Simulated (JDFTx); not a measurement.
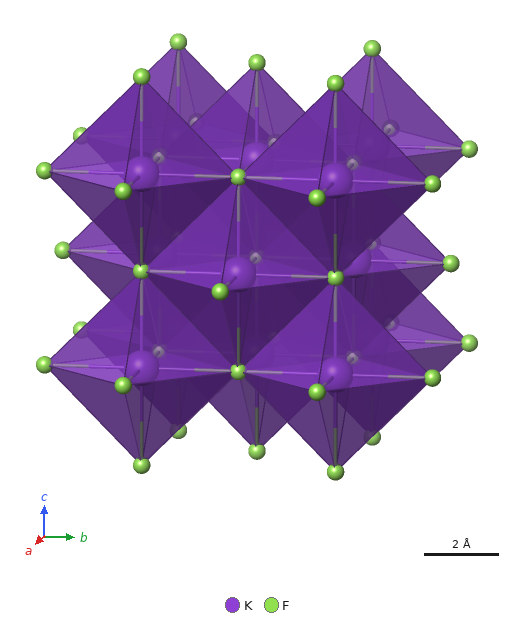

Figure 1. The structure as given in the input (polyhedral view of the cell 4 times as large as that of the calculation, set on its symmetry axes, seen slightly off an axis; polyhedra are completed across the faces of the cell). An atom can appear more than once, as a periodic image.

**Band-structure run, with input and output: KF**

The run: band-structure run of KF (Fm-3m, 2 atoms in the cell). Method and program: Kohn-Sham DFT of a periodic cell, PBEsol, PseudoDojo-SR-PBEsol-0.4.1-standard, no spin polarisation (JDFTx 1.7.0 (patched build)).

The structure derives from an entry of the Crystallography Open Database.

## Input
```
lattice Face-Centered Cubic 10.0981294922
coords-type Lattice
ion K      0.0000000000     0.0000000000     0.0000000000 1
ion F      0.5000000000     0.5000000000     0.5000000000 1

ion-species pseudo/K.upf
ion-species pseudo/F.upf
elec-cutoff 42 336
elec-ex-corr gga-PBEsol
elec-smearing Fermi 0.0018374661
elec-n-bands 14
electronic-minimize nIterations 30 energyDiffThreshold 1e-06
davidson-band-ratio 1.3
forces-output-coords Cartesian
include path.kpoints
symmetries none
fix-electron-density run.$VAR

dump-name bands.$VAR
dump End Ecomponents EigStats BandEigs Kpoints Forces
```

## File path.kpoints
```
kpoint +0.0000000000 +0.0000000000 +0.0000000000 0.020000000000
kpoint +0.0714285714 +0.0000000000 +0.0714285714 0.020000000000
kpoint +0.1428571429 +0.0000000000 +0.1428571429 0.020000000000
kpoint +0.2142857143 +0.0000000000 +0.2142857143 0.020000000000
kpoint +0.2857142857 +0.0000000000 +0.2857142857 0.020000000000
kpoint +0.3571428571 +0.0000000000 +0.3571428571 0.020000000000
kpoint +0.4285714286 +0.0000000000 +0.4285714286 0.020000000000
kpoint +0.5000000000 +0.0000000000 +0.5000000000 0.020000000000
kpoint +0.5000000000 +0.0833333333 +0.5833333333 0.020000000000
kpoint +0.5000000000 +0.1666666667 +0.6666666667 0.020000000000
kpoint +0.5000000000 +0.2500000000 +0.7500000000 0.020000000000
kpoint +0.4375000000 +0.3125000000 +0.7500000000 0.020000000000
kpoint +0.3750000000 +0.3750000000 +0.7500000000 0.020000000000
kpoint +0.3281250000 +0.3281250000 +0.6562500000 0.020000000000
kpoint +0.2812500000 +0.2812500000 +0.5625000000 0.020000000000
kpoint +0.2343750000 +0.2343750000 +0.4687500000 0.020000000000
kpoint +0.1875000000 +0.1875000000 +0.3750000000 0.020000000000
kpoint +0.1406250000 +0.1406250000 +0.2812500000 0.020000000000
kpoint +0.0937500000 +0.0937500000 +0.1875000000 0.020000000000
kpoint +0.0468750000 +0.0468750000 +0.0937500000 0.020000000000
kpoint +0.0000000000 +0.0000000000 +0.0000000000 0.020000000000
kpoint +0.0833333333 +0.0833333333 +0.0833333333 0.020000000000
kpoint +0.1666666667 +0.1666666667 +0.1666666667 0.020000000000
kpoint +0.2500000000 +0.2500000000 +0.2500000000 0.020000000000
kpoint +0.3333333333 +0.3333333333 +0.3333333333 0.020000000000
kpoint +0.4166666667 +0.4166666667 +0.4166666667 0.020000000000
kpoint +0.5000000000 +0.5000000000 +0.5000000000 0.020000000000
kpoint +0.5250000000 +0.4500000000 +0.5250000000 0.020000000000
kpoint +0.5500000000 +0.4000000000 +0.5500000000 0.020000000000
kpoint +0.5750000000 +0.3500000000 +0.5750000000 0.020000000000
kpoint +0.6000000000 +0.3000000000 +0.6000000000 0.020000000000
kpoint +0.6250000000 +0.2500000000 +0.6250000000 0.020000000000
kpoint +0.5625000000 +0.2500000000 +0.6875000000 0.020000000000
kpoint +0.5000000000 +0.2500000000 +0.7500000000 0.020000000000
kpoint +0.5000000000 +0.2916666667 +0.7083333333 0.020000000000
kpoint +0.5000000000 +0.3333333333 +0.6666666667 0.020000000000
kpoint +0.5000000000 +0.3750000000 +0.6250000000 0.020000000000
kpoint +0.5000000000 +0.4166666667 +0.5833333333 0.020000000000
kpoint +0.5000000000 +0.4583333333 +0.5416666667 0.020000000000
kpoint +0.5000000000 +0.5000000000 +0.5000000000 0.020000000000
kpoint +0.4791666667 +0.4791666667 +0.5416666667 0.020000000000
kpoint +0.4583333333 +0.4583333333 +0.5833333333 0.020000000000
kpoint +0.4375000000 +0.4375000000 +0.6250000000 0.020000000000
kpoint +0.4166666667 +0.4166666667 +0.6666666667 0.020000000000
kpoint +0.3958333333 +0.3958333333 +0.7083333333 0.020000000000
kpoint +0.3750000000 +0.3750000000 +0.7500000000 0.020000000000
kpoint +0.6250000000 +0.2500000000 +0.6250000000 0.020000000000
kpoint +0.5833333333 +0.1666666667 +0.5833333333 0.020000000000
kpoint +0.5416666667 +0.0833333333 +0.5416666667 0.020000000000
kpoint +0.5000000000 +0.0000000000 +0.5000000000 0.020000000000
```

Machine: 2 threads of Intel Xeon (Sapphire Rapids), 32 GiB of memory available, shared host.

Command:
```bash
jdftx -c 2 -i bands.in -o bands.out
```

## Log
```
*************** JDFTx 1.7.0 (patched build) ***************

Input parsed successfully to the following command list (including defaults):
[... the input with its defaults ...]

---------- Initializing the Grid ----------
R =
[            0      5.04906      5.04906  ]
[      5.04906            0      5.04906  ]
[      5.04906      5.04906            0  ]
unit cell volume = 257.432
G =
[  -0.622213   0.622213   0.622213  ]
[   0.622213  -0.622213   0.622213  ]
[   0.622213   0.622213  -0.622213  ]
Minimum fftbox size, Smin = [  60  60  60  ]
Chosen fftbox size, S = [  60  60  60  ]

---------- Initializing tighter grid for wavefunction operations ----------
R =
[            0      5.04906      5.04906  ]
[      5.04906            0      5.04906  ]
[      5.04906      5.04906            0  ]
unit cell volume = 257.432
G =
[  -0.622213   0.622213   0.622213  ]
[   0.622213  -0.622213   0.622213  ]
[   0.622213   0.622213  -0.622213  ]
Minimum fftbox size, Smin = [  44  44  44  ]
Chosen fftbox size, S = [  48  48  48  ]

---------- Exchange Correlation functional ----------
Initalized PBEsol GGA exchange.
Initalized PBEsol GGA correlation.

---------- Setting up pseudopotentials ----------
Width of ionic core gaussian charges (only for fluid interactions / plotting) set to 0

Reading pseudopotential file 'pseudo/K.upf':
  'K' pseudopotential, 'PBESOL' functional
  Generated using ONCVPSP code by D. R. Hamann
  9 valence electrons, 3 orbitals, 6 projectors, 1001 radial grid points, with lMax = 2
    3S    l: 0   occupation:  2.0   eigenvalue: -1.296039
    3P    l: 1   occupation:  6.0   eigenvalue: -0.690783
    4S    l: 0   occupation:  1.0   eigenvalue: -0.084574
  WARNING: large normalization error in atomic orbital 2s (integral: 0.981092).
  Core radius for overlap checks: 1.56 bohrs.

Reading pseudopotential file 'pseudo/F.upf':
  'F' pseudopotential, 'PBESOL' functional
  Generated using ONCVPSP code by D. R. Hamann
  7 valence electrons, 2 orbitals, 5 projectors, 832 radial grid points, with lMax = 2
    2S    l: 0   occupation:  2.0   eigenvalue: -1.092210
    2P    l: 1   occupation:  5.0   eigenvalue: -0.406148
  Core radius for overlap checks: 1.56 bohrs.

Initialized 2 species with 2 total atoms.

Folded 50 k-points by 1x1x1 to 50 k-points.

---------- Setting up k-points, bands, fillings ----------
No reducable k-points.
Computing the number of bands and number of electrons
Calculating initial fillings.
nElectrons:  16.000000   nBands: 14   nStates: 50

----- Setting up reduced wavefunction bases (one per k-point) -----
average nbasis = 3342.740 , ideal nbasis = 3346.808

---------- Setting up ewald sum ----------
Optimum gaussian width for ewald sums = 2.293198 bohr.
Real space sum over 1331 unit cells with max indices [  5  5  5  ]
Reciprocal space sum over 2197 terms with max indices [  6  6  6  ]

---------- Allocating electronic variables ----------
Reading n from file 'run.n' ... done
Initializing wave functions:  linear combination of atomic orbitals
Note: number of bands (14) exceeds available atomic orbitals (9)

----------- Band structure minimization -------------
Minimization will be done independently for each quantum number.

---- Minimization of quantum number:     0  [ +0.0000000 +0.0000000 +0.0000000 ]  0.040000000 ----
BandDavidson: Iter:   0  Eband: +0.084589952431755
BandDavidson: Iter:   1  Eband: +0.047442532165199  dEband: -3.714742e-02
BandDavidson: Iter:   2  Eband: +0.029845198577298  dEband: -1.759733e-02
BandDavidson: Iter:   3  Eband: +0.024272152249312  dEband: -5.573046e-03
[... 871 lines of inner loops ...]
BandDavidson: Iter:  13  Eband: +0.027174719155654  dEband: -2.589371e-06
BandDavidson: Iter:  14  Eband: +0.027173813538676  dEband: -9.056170e-07
BandDavidson: Converged (dEband<1.000000e-06)
	FillingsUpdate:  mu: +0.100000000  nElectrons: 16.000000

Dumping 'bands.eigStats' ...
	eMin: -0.900769 at state 0 ( [ +0.000000 +0.000000 +0.000000 ] spin 0 )
	HOMO: +0.052745 at state 20 ( [ +0.000000 +0.000000 +0.000000 ] spin 0 )
	mu  : +0.100000
	LUMO: +0.275526 at state 0 ( [ +0.000000 +0.000000 +0.000000 ] spin 0 )
	eMax: +0.602508 at state 9 ( [ +0.500000 +0.166667 -0.333333 ] spin 0 )
	HOMO-LUMO gap: +0.222781
	Optical gap  : +0.222781 at state 20 ( [ +0.000000 +0.000000 +0.000000 ] spin 0 )
Done!
```

## Results in brief

```csv
quantity,value
outcome,converged
space group (tolerance 0.01 Å),Fm-3m (225)
electrons treated,16
gap on the band path,6.06 eV
wall time,21 s (CPU time 36 s)
peak memory,0.11 GiB
```

## Notes

Notes on the run: WARNING: large normalization error in atomic orbital 2s (integral: 0.981092).
